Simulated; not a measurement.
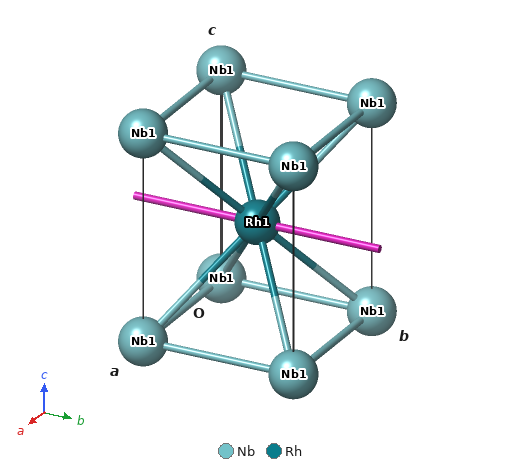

For NbRh, the geometry relaxed with the program, DFT PBE, scalar-relativistic, plane waves, PAW: the coloured rod is the axis of a symmetry operation of the crystal. Symmetry computed with spglib at a tolerance of 0.002 Å; standard conventional cell.

a = 2.866 Å, b = 2.866 Å, c = 3.872 Å, α = 90.00°, β = 90.00°, γ = 90.00°.

```json
{"atom": "Nb1", "x": "0.0000", "y": "0.0000", "z": "0.0000"}
{"atom": "Rh1", "x": "0.5000", "y": "0.5000", "z": "0.5000"}
```

Take the operation x, y, z → −x+1, y, −z+1.

> What kind of operation is it, and where does it lie?

It is a 2-fold rotation, about the line along [0 1 0] through (1/2, 1/2, 1/2).

> Onto which atom does it carry each atom (up to whole multiples of a, b and c)?

Nb1 → Nb1, Rh1 → Rh1.

Run time: the PBE cell relaxation behind this (2 atoms in its input) took 35 s on one thread (processor not recorded). The program was a development build.
